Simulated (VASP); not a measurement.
# NF3 on the (0 0 1) face of WS2, part 4 of 5

Wanted: the adsorption energy and geometry of NF3 on the (0 0 1) face of WS2. The molecule starts over a top site, tilted. The start is a cell from a database of measured crystal structures.

VASP 6.6.1, plane waves and PAW; the level of theory is named at each step.

So far. Step 4 (The free molecule): The run ended after 8 ionic steps, 0.378 eV below its first step, once the forces on the free atoms met EDIFFG = -0.03. Step 4 (The free molecule): Energy at zero smearing: -15.06906 eV.

### 5. Relaxing the adsorbed molecule

This step: RPBE with D3(BJ), no spin polarisation; plane waves and PAW (S, W, F, N) (VASP 6.6.1).

System of this step: W4S8NF3. The cell holds 16 atoms: 8 S, 4 W, 3 F and 1 N. Cell: a = 6.316 Å, b = 6.316 Å, c = 22.827 Å, α = 90.0°, β = 90.0°, γ = 120.0°. It derives from WS2. NF3 (tilted) over a top site of the (0 0 1) slab of WS2, cut from the database cell. Vacuum lies along c.

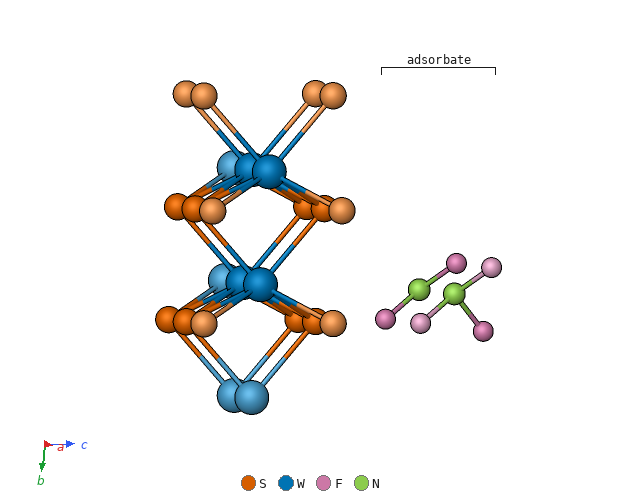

The cell of this step (sulfur orange, tungsten blue, fluorine pink, nitrogen green). Some periodic images of atoms are drawn too.

The molecule is set on the slab as cut, not on the relaxed one, and relaxes with the free layers. ISYM = 0 lifts the symmetry, but a start on a mirror plane can still stay on it.

Contents of INCAR:

```
SYSTEM = W4S8NF3
PREC = Normal
ENCUT = 400
EDIFF = 1E-05
NELM = 120
ISMEAR = 0
SIGMA = 0.05
LREAL = Auto
ALGO = Fast
GGA = RP
IVDW = 12
LORBIT = 11
LWAVE = .FALSE.
LCHARG = .FALSE.
NCORE = 4
IBRION = 2
NSW = 60
ISIF = 2
EDIFFG = -0.03
POTIM = 0.4
IDIPOL = 3
LDIPOL = .TRUE.
DIPOL = 0.5 0.5 0.469
ISYM = 0
```

Contents of POSCAR:

```
W4S8NF3
1.0
    6.3160015371      0.0000000000      0.0000000000
   -3.1580007687      5.4698177815      0.0000000000
    0.0000000000      0.0000000000     22.8267553070
S W F N
8 4 3 1
Selective dynamics
Direct
    0.6666666700      0.3333333300      0.3478374300  F F F
    0.6666666700      0.8333333300      0.3478374300  F F F
    0.1666666700      0.3333333300      0.3478374300  F F F
    0.1666666700      0.8333333300      0.3478374300  F F F
    0.6666666700      0.3333333300      0.4849727900  T T T
    0.6666666700      0.8333333300      0.4849727900  T T T
    0.1666666700      0.3333333300      0.4849727900  T T T
    0.1666666700      0.8333333300      0.4849727900  T T T
    0.3333333300      0.1666666700      0.4172286300  T T T
    0.3333333300      0.6666666700      0.4172286300  T T T
    0.8333333300      0.1666666700      0.4172286300  T T T
    0.8333333300      0.6666666700      0.4172286300  T T T
    0.0724623400      0.5885925800      0.6520968500  T T T
   -0.0242580700      0.8729714200      0.6521625700  T T T
    0.1666666700      0.8333333300      0.5778462700  T T T
   -0.0098438300      0.7064982900      0.6178212900  T T T
```

Contents of KPOINTS:

```
Automatic mesh
0
Gamma
3 3 1
0 0 0
```

The projector-augmented-wave data sets are S, W, F and N (PBE family, release 64).

Launch:

```sh
> mpirun -np 4 vasp_std
```

The program printed:

```text
[banner, memory and clock lines left out]
running    4 mpi-ranks, on    1 nodes
 distrk:  each k-point on    4 cores,    1 groups
 distr:  one band on    4 cores,    1 groups

 POSCAR found type information on POSCAR S W F N
 POSCAR found :  4 types and      16 ions
 [... a notice as in an earlier step ...]

 LDA part: xc-table for (Slater+PW92), standard interpolation
 POSCAR, INCAR and KPOINTS ok, starting setup
 FFT: planning ... GRIDC
 FFT: planning ... GRID_SOFT
 FFT: planning ... GRID
 WAVECAR not read
 entering main loop
       N       E                     dE             d eps       ncg     rms          rms(c)
DAV:   1     0.831842638121E+03    0.83184E+03   -0.33081E+04   604   0.108E+03
DAV:   2     0.172166397377E+02   -0.81463E+03   -0.79226E+03   872   0.269E+02
DAV:   3    -0.106416995517E+03   -0.12363E+03   -0.12297E+03   656   0.119E+02
DAV:   4    -0.110313817681E+03   -0.38968E+01   -0.38654E+01   728   0.225E+01
DAV:   5    -0.110468111821E+03   -0.15429E+00   -0.15402E+00   840   0.394E+00    0.574E+01
RMM:   6    -0.103625374644E+03    0.68427E+01   -0.25669E+01   609   0.158E+01    0.230E+01
RMM:   7    -0.103106305063E+03    0.51907E+00   -0.73357E+00   608   0.965E+00    0.128E+01
RMM:   8    -0.103145731502E+03   -0.39426E-01   -0.21938E+00   635   0.498E+00    0.200E+00
RMM:   9    -0.103088395284E+03    0.57336E-01   -0.41154E-01   616   0.268E+00    0.184E+00
RMM:  10    -0.103082632859E+03    0.57624E-02   -0.17013E-01   698   0.126E+00    0.136E+00
RMM:  11    -0.103082277165E+03    0.35569E-03   -0.44014E-02   719   0.634E-01    0.677E-01
RMM:  12    -0.103079902271E+03    0.23749E-02   -0.11796E-02   646   0.335E-01    0.550E-01
RMM:  13    -0.103078889240E+03    0.10130E-02   -0.62766E-03   704   0.245E-01    0.273E-01
RMM:  14    -0.103078902994E+03   -0.13753E-04   -0.22417E-03   763   0.129E-01    0.102E-01
RMM:  15    -0.103078914135E+03   -0.11142E-04   -0.57791E-04   710   0.694E-02    0.399E-02
RMM:  16    -0.103079148313E+03   -0.23418E-03   -0.50481E-04   646   0.685E-02    0.415E-02
RMM:  17    -0.103079358549E+03   -0.21024E-03   -0.16489E-04   568   0.404E-02    0.454E-02
RMM:  18    -0.103079533410E+03   -0.17486E-03   -0.81898E-05   492   0.251E-02    0.329E-02
RMM:  19    -0.103079724621E+03   -0.19121E-03   -0.47644E-05   423   0.179E-02    0.211E-02
RMM:  20    -0.103079820536E+03   -0.95915E-04   -0.24272E-05   369   0.139E-02    0.642E-03
RMM:  21    -0.103079844263E+03   -0.23726E-04   -0.61919E-06   331   0.834E-03    0.471E-03
RMM:  22    -0.103079868502E+03   -0.24239E-04   -0.72138E-06   321   0.848E-03    0.206E-03
RMM:  23    -0.103079890881E+03   -0.22380E-04   -0.44773E-06   322   0.682E-03    0.538E-03
RMM:  24    -0.103079895160E+03   -0.42785E-05   -0.11580E-06   223   0.416E-03
   1 F= -.12701349E+03 E0= -.12701349E+03  d E =-.127013E+03
 curvature:   0.00 expect dE= 0.000E+00 dE for cont linesearch  0.000E+00
 trial: gam= 0.00000 g(F)=  0.270E+01 g(S)=  0.000E+00 ort = 0.000E+00 (trialstep = 0.100E+01)
 search vector abs. value=  0.270E+01
 bond charge predicted
       N       E                     dE             d eps       ncg     rms          rms(c)
DAV:   1    -0.102485811413E+03    0.59408E+00   -0.45382E+02   584   0.831E+01    0.104E+01
RMM:   2    -0.103016753282E+03   -0.53094E+00   -0.17332E+01   594   0.153E+01    0.422E+00
RMM:   3    -0.103382609195E+03   -0.36586E+00   -0.57546E+00   763   0.639E+00    0.382E+00
RMM:   4    -0.103307257917E+03    0.75351E-01   -0.67026E-01   718   0.254E+00    0.331E+00
RMM:   5    -0.103425334033E+03   -0.11808E+00   -0.11499E+00   679   0.207E+00    0.253E+00
RMM:   6    -0.103328396296E+03    0.96938E-01   -0.71296E-01   688   0.160E+00    0.705E-01
RMM:   7    -0.103328957720E+03   -0.56142E-03   -0.85182E-02   748   0.715E-01    0.497E-01
RMM:   8    -0.103325381629E+03    0.35761E-02   -0.20030E-02   734   0.380E-01    0.256E-01
RMM:   9    -0.103326226538E+03   -0.84491E-03   -0.17978E-02   781   0.271E-01    0.184E-01
RMM:  10    -0.103326153364E+03    0.73174E-04   -0.36361E-03   771   0.126E-01    0.849E-02
RMM:  11    -0.103326387751E+03   -0.23439E-03   -0.30607E-03   757   0.103E-01    0.536E-02
RMM:  12    -0.103326472418E+03   -0.84667E-04   -0.67138E-04   599   0.559E-02    0.168E-02
RMM:  13    -0.103326579607E+03   -0.10719E-03   -0.23405E-04   532   0.306E-02    0.966E-03
RMM:  14    -0.103326709601E+03   -0.12999E-03   -0.22089E-04   544   0.285E-02    0.111E-02
RMM:  15    -0.103326772984E+03   -0.63383E-04   -0.85186E-05   435   0.172E-02    0.103E-02
RMM:  16    -0.103326808714E+03   -0.35730E-04   -0.56238E-05   384   0.143E-02    0.497E-03
RMM:  17    -0.103326841882E+03   -0.33169E-04   -0.31589E-05   340   0.116E-02    0.241E-03
RMM:  18    -0.103326859118E+03   -0.17236E-04   -0.21615E-05   321   0.943E-03    0.242E-03
RMM:  19    -0.103326869190E+03   -0.10072E-04   -0.13143E-05   286   0.736E-03    0.158E-03
RMM:  20    -0.103326879000E+03   -0.98108E-05   -0.96366E-06   293   0.664E-03
   2 F= -.12736399E+03 E0= -.12736399E+03  d E =-.350494E+00
[... from here on, the cycles between the ionic steps are left out ...]
   3 F= -.12774551E+03 E0= -.12774551E+03  d E =-.732015E+00
   4 F= -.12797858E+03 E0= -.12797858E+03  d E =-.233068E+00
   5 F= -.12799443E+03 E0= -.12799443E+03  d E =-.248922E+00
   6 F= -.12807590E+03 E0= -.12807590E+03  d E =-.814650E-01
   7 F= -.12809225E+03 E0= -.12809225E+03  d E =-.978151E-01
   8 F= -.12815722E+03 E0= -.12815722E+03  d E =-.649782E-01
   9 F= -.12822629E+03 E0= -.12822629E+03  d E =-.134041E+00
  10 F= -.12823412E+03 E0= -.12823412E+03  d E =-.141877E+00
  11 F= -.12829618E+03 E0= -.12829618E+03  d E =-.620560E-01
  12 F= -.12835553E+03 E0= -.12835553E+03  d E =-.121411E+00
  13 F= -.12841810E+03 E0= -.12841810E+03  d E =-.625630E-01
  14 F= -.12848315E+03 E0= -.12848315E+03  d E =-.127618E+00
  15 F= -.12854790E+03 E0= -.12854790E+03  d E =-.647453E-01
  16 F= -.12859001E+03 E0= -.12859001E+03  d E =-.106854E+00
  17 F= -.12859216E+03 E0= -.12859216E+03  d E =-.109010E+00
  18 F= -.12860694E+03 E0= -.12860694E+03  d E =-.147759E-01
  19 F= -.12860788E+03 E0= -.12860788E+03  d E =-.157153E-01
  20 F= -.12861353E+03 E0= -.12861353E+03  d E =-.565390E-02
  21 F= -.12861428E+03 E0= -.12861428E+03  d E =-.640429E-02
  22 F= -.12861722E+03 E0= -.12861722E+03  d E =-.293944E-02
  23 F= -.12861724E+03 E0= -.12861724E+03  d E =-.296381E-02
  24 F= -.12861843E+03 E0= -.12861843E+03  d E =-.118025E-02
  25 F= -.12861889E+03 E0= -.12861889E+03  d E =-.164565E-02
  26 F= -.12861983E+03 E0= -.12861983E+03  d E =-.934626E-03
  27 F= -.12862029E+03 E0= -.12862029E+03  d E =-.140370E-02
  28 F= -.12862045E+03 E0= -.12862045E+03  d E =-.156156E-02
  29 F= -.12862051E+03 E0= -.12862051E+03  d E =-.162001E-02
  30 F= -.12862148E+03 E0= -.12862148E+03  d E =-.969644E-03
  31 F= -.12862359E+03 E0= -.12862359E+03  d E =-.308323E-02
  32 F= -.12862437E+03 E0= -.12862437E+03  d E =-.385668E-02
  33 F= -.12862461E+03 E0= -.12862461E+03  d E =-.409751E-02
  34 F= -.12862587E+03 E0= -.12862587E+03  d E =-.126283E-02
  35 F= -.12862841E+03 E0= -.12862841E+03  d E =-.380015E-02
  36 F= -.12862826E+03 E0= -.12862826E+03  d E =-.364966E-02
  37 F= -.12862921E+03 E0= -.12862921E+03  d E =-.460210E-02
  38 F= -.12863144E+03 E0= -.12863144E+03  d E =-.222950E-02
  39 F= -.12863229E+03 E0= -.12863229E+03  d E =-.307483E-02
  40 F= -.12863283E+03 E0= -.12863283E+03  d E =-.361842E-02
  41 F= -.12863426E+03 E0= -.12863426E+03  d E =-.142794E-02
  42 F= -.12863439E+03 E0= -.12863439E+03  d E =-.156494E-02
  43 F= -.12863440E+03 E0= -.12863440E+03  d E =-.157582E-02
  44 F= -.12863444E+03 E0= -.12863444E+03  d E =-.161063E-02
  45 F= -.12863529E+03 E0= -.12863529E+03  d E =-.848902E-03
  46 F= -.12863544E+03 E0= -.12863544E+03  d E =-.100538E-02
  47 F= -.12863553E+03 E0= -.12863553E+03  d E =-.108644E-02
  48 F= -.12863618E+03 E0= -.12863618E+03  d E =-.657373E-03
  49 F= -.12863621E+03 E0= -.12863621E+03  d E =-.689083E-03
  50 F= -.12863670E+03 E0= -.12863670E+03  d E =-.488844E-03
  51 F= -.12863674E+03 E0= -.12863674E+03  d E =-.520474E-03
  52 F= -.12863705E+03 E0= -.12863705E+03  d E =-.317447E-03
 trial-energy change:   -0.000317  1 .order   -0.000312   -0.000511   -0.000114
 step:   1.1580(harm=  1.1580)  dis= 0.00544  next Energy=  -128.637064 (dE=-0.328E-03)
 bond charge predicted
       N       E                     dE             d eps       ncg     rms          rms(c)
DAV:   1    -0.104739409672E+03    0.82105E-03   -0.16143E-02   676   0.497E-01    0.435E-02
RMM:   2    -0.104739438875E+03   -0.29203E-04   -0.40709E-04   579   0.864E-02    0.324E-02
RMM:   3    -0.104739448196E+03   -0.93212E-05   -0.92509E-05   493   0.328E-02
  53 F= -.12863707E+03 E0= -.12863707E+03  d E =-.330100E-03
 curvature:  -1.65 expect dE=-0.270E-03 dE for cont linesearch -0.558E-05
 trial: gam= 0.05240 g(F)=  0.164E-03 g(S)=  0.000E+00 ort =-0.739E-04 (trialstep = 0.952E+00)
 search vector abs. value=  0.160E-03
 reached required accuracy - stopping structural energy minimisation
```

Run time: 5.8 min. Hardware: 4 MPI ranks of Intel Xeon 6975P-C (Granite Rapids), shared host; peak memory 0.86 GiB.

Parts of OUTCAR (step 5):

```text
   k-points           NKPTS =      5   k-points in BZ     NKDIM =      5   number of bands    NBANDS=     58

   NELECT =      98.0000    total number of electrons

 Edisp (eV)  -23.89682

 dipolmoment           0.000000      0.000000      0.046762 electrons x Angstroem

 E-fermi :  -2.0073

 k-point     1 :       0.0000    0.0000    0.0000
  band No.  band energies     occupation
    ...
     45      -3.5379      2.00000
     46      -3.1903      2.00000
     47      -3.1898      2.00000
     48      -3.1852      2.00000
     49      -2.2476      2.00000
     50       0.6606      0.00000
     51       0.6623      0.00000
     52       0.6630      0.00000
     53       0.7222      0.00000
     54       0.7225      0.00000
    ...

 Edisp (eV)  -23.89762

  Total     -22.11891   -22.11105    -4.07548    -0.06321    -0.11225    -0.14212
  in kB     -44.93814   -44.92216    -8.28000    -0.12842    -0.22805    -0.28874
  external pressure =      -32.71 kB  Pullay stress =        0.00 kB

 POSITION                                       TOTAL-FORCE (eV/Angst)
 -----------------------------------------------------------------------------------
      3.15800      1.82327      7.94000        -0.000052     -0.007450     -0.009706
      1.57900      4.55818      7.94000        -0.002638     -0.000767     -0.005564
      0.00000      1.82327      7.94000        -0.010008     -0.007401     -0.011614
     -1.57900      4.55818      7.94000         0.000662      0.000516     -0.010861
      3.15822      1.82234     11.03020        -0.013707      0.012423      0.000555
      1.57872      4.55808     11.03035         0.003345     -0.013170     -0.004715
     -0.00133      1.82221     11.03024         0.017437      0.013274      0.003651
     -1.57933      4.55788     11.02481         0.005747      0.005539     -0.008612
      1.57842      0.91255      9.48435         0.013628     -0.016451      0.008279
      0.00033      3.64539      9.48411         0.000364      0.020525      0.017330
      4.73668      0.91143      9.48492        -0.001448     -0.007580      0.002661
      3.15757      3.64575      9.48394        -0.006962      0.003782      0.025013
     -1.65121      2.96263     15.26412         0.004969     -0.011863     -0.013874
      3.14123      4.55137     15.27073        -0.013221      0.003634     -0.011739
     -1.17420      4.94799     14.44236         0.005811      0.007710      0.003532
     -2.19977      3.96501     14.42287        -0.003925     -0.002722      0.015664
 -----------------------------------------------------------------------------------
    total drift:                               -0.001037      0.003336      0.134973

  FREE ENERGIE OF THE ION-ELECTRON SYSTEM (eV)
  ---------------------------------------------------
  free  energy   TOTEN  =      -128.6370653452 eV

  energy  without entropy=     -128.6370653452  energy(sigma->0) =     -128.63706535

 vacuum level on the upper side and lower side of the slab         3.309         3.082

[... 4 parts as in an earlier step ...]

[... 9 further parts left out ...]
```

CONTCAR:

```
W4S8NF3
   1.00000000000000
     6.3160015371000000    0.0000000000000000    0.0000000000000000
    -3.1580007687000000    5.4698177814999998    0.0000000000000000
     0.0000000000000000    0.0000000000000000   22.8267553069999991
  S               W               F               N
     8     4     3     1
Selective dynamics
Direct
     0.6666666699999979    0.3333333300000021    0.3478374299999984   F   F   F
     0.6666666699999979    0.8333333300000021    0.3478374299999984   F   F   F
     0.1666666699999979    0.3333333300000021    0.3478374299999984   F   F   F
     0.1666666699999979    0.8333333300000021    0.3478374299999984   F   F   F
     0.6666166410460405    0.3331632360728301    0.4832138791020504   T   T   T
     0.6666118903799808    0.8333139687676089    0.4832201223101831   T   T   T
     0.1663588316918236    0.3331394396839599    0.4832155678329136   T   T   T
     0.1665863658157241    0.8332774317801251    0.4829776558001906   T   T   T
     0.3333245201837793    0.1668329345380298    0.4154926016244193   T   T   T
     0.3332807344834550    0.6664563177227509    0.4154820477381122   T   T   T
     0.8332641733475963    0.1666288743683396    0.4155177535981924   T   T   T
     0.8331923697424062    0.6665214873572006    0.4154748260297241   T   T   T
     0.0093825964657226    0.5416314218790775    0.6686940462641767   T   T   T
     0.9133887514999951    0.8320876129713293    0.6689838111544016   T   T   T
     0.2663914808825044    0.9045991263721522    0.6326944836832353   T   T   T
     0.0141590094812201    0.7248891382847535    0.6318405780075200   T   T   T
```

Relaxation path (22 of 53):

| step | energy less that of the first step (eV) | largest force (eV/Å) |
| --- | --- | --- |
| 1 | 0.0000 | 5.3007 |
| 3 | -0.7320 | 1.8786 |
| 6 | -1.0624 | 0.5578 |
| 8 | -1.1437 | 0.6865 |
| 11 | -1.2827 | 0.9010 |
| 13 | -1.4046 | 0.7265 |
| 16 | -1.5765 | 0.2818 |
| 18 | -1.5934 | 0.2062 |
| 21 | -1.6008 | 0.2312 |
| 23 | -1.6038 | 0.0860 |
| 26 | -1.6063 | 0.0875 |
| 28 | -1.6070 | 0.1151 |
| 31 | -1.6101 | 0.1124 |
| 33 | -1.6111 | 0.1362 |
| 36 | -1.6148 | 0.2411 |
| 38 | -1.6179 | 0.0872 |
| 41 | -1.6208 | 0.0588 |
| 43 | -1.6209 | 0.0921 |
| 46 | -1.6220 | 0.0756 |
| 48 | -1.6227 | 0.0648 |
| 51 | -1.6232 | 0.0579 |
| 53 | -1.6236 | 0.0269 |

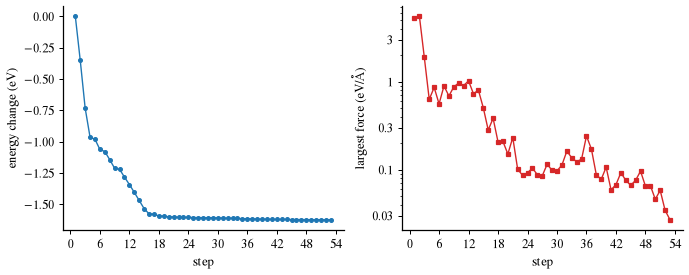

Energy and largest force along the relaxation.

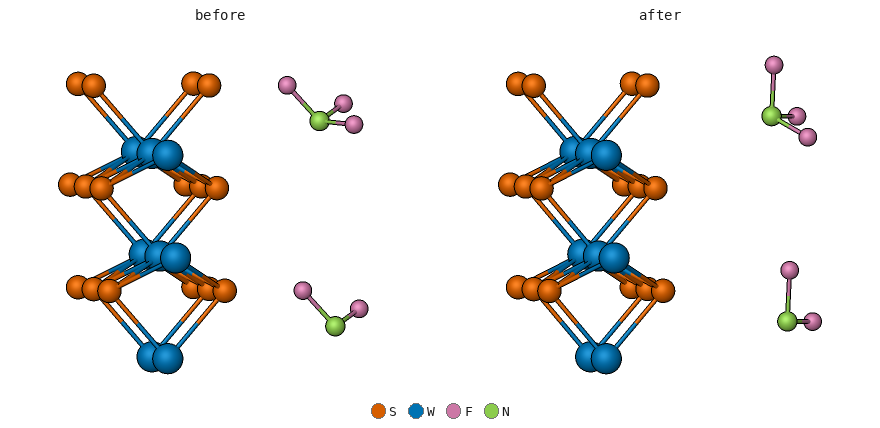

Before and after, at one scale.

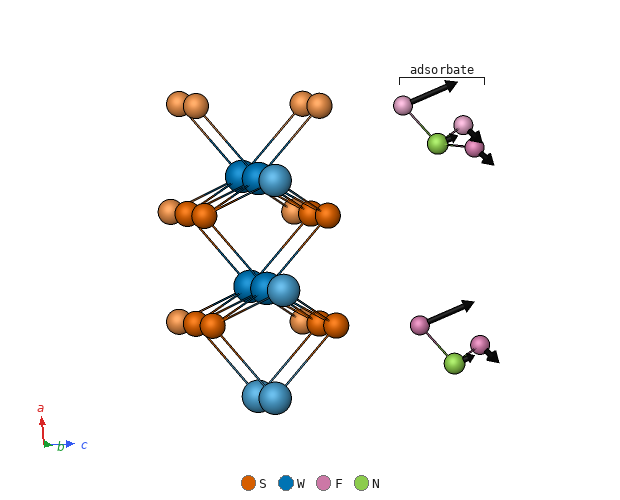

Displacements in the relaxation, scaled; the longest in the cell stands for 1.37 Å. Some periodic images of atoms are drawn too.

The atoms that moved most (Å):

```csv
atom,dx,dy,dz,length
F15,0.405,0.390,1.252,1.372
F13,-0.250,-0.257,0.379,0.522
F14,-0.265,-0.224,0.384,0.517
N16,0.094,0.101,0.320,0.348
S8,0.000,0.000,-0.046,0.046
S5,0.000,-0.001,-0.040,0.040
S7,-0.001,-0.001,-0.040,0.040
W12,0.000,-0.001,-0.040,0.040
```

The relaxed structure:

```
S W F N
1.0
     6.31600    0.00000    0.00000
    -3.15800    5.46982    0.00000
     0.00000    0.00000   22.82676
S W F N
8 4 3 1
Direct
  0.66667 0.33333 0.34784
  0.66667 0.83333 0.34784
  0.16667 0.33333 0.34784
  0.16667 0.83333 0.34784
  0.66662 0.33316 0.48321
  0.66661 0.83331 0.48322
  0.16636 0.33314 0.48322
  0.16659 0.83328 0.48298
  0.33332 0.16683 0.41549
  0.33328 0.66646 0.41548
  0.83326 0.16663 0.41552
  0.83319 0.66652 0.41547
  0.00938 0.54163 0.66869
  0.91339 0.83209 0.66898
  0.26639 0.90460 0.63269
  0.01416 0.72489 0.63184
```

Numbers from this step:

```
electronic cycles              : 418
electrons                      : 98
free energy (TOTEN)            : -128.6371 eV
Fermi energy                   : -2.007 eV
dipole moment                  : 0, 0, 0.04676 e·Å
gap on the k-mesh              : 1.838 eV
least direct gap on the k-mesh : 1.84 eV
```

The run ended after 53 ionic steps, 1.624 eV below its first step, once the forces on the free atoms met EDIFFG = -0.03.

VASP counts the dipole in electrons times Å, so a positive number points the physical dipole along −c.

[end of part 4 of 5]

[Lines on the potential files, build, host, timing and source positions are cut from VASP's logs without a mark.]

[Logs are printed without paths, hosts, clocks, repeated set-up lines and the standing remarks that a program may print on its own settings, such as how far it seeks lower states.]

[Hosts, paths, dates, database ids (printed as entryN), source tags and the programs' standing remarks are cut or masked in the printed files.]

[Runs that stopped without an error message from VASP are left out.]

[In band tables of VASP the shares of atoms and orbitals are scaled to a sum of 1 inside the atoms' spheres.]
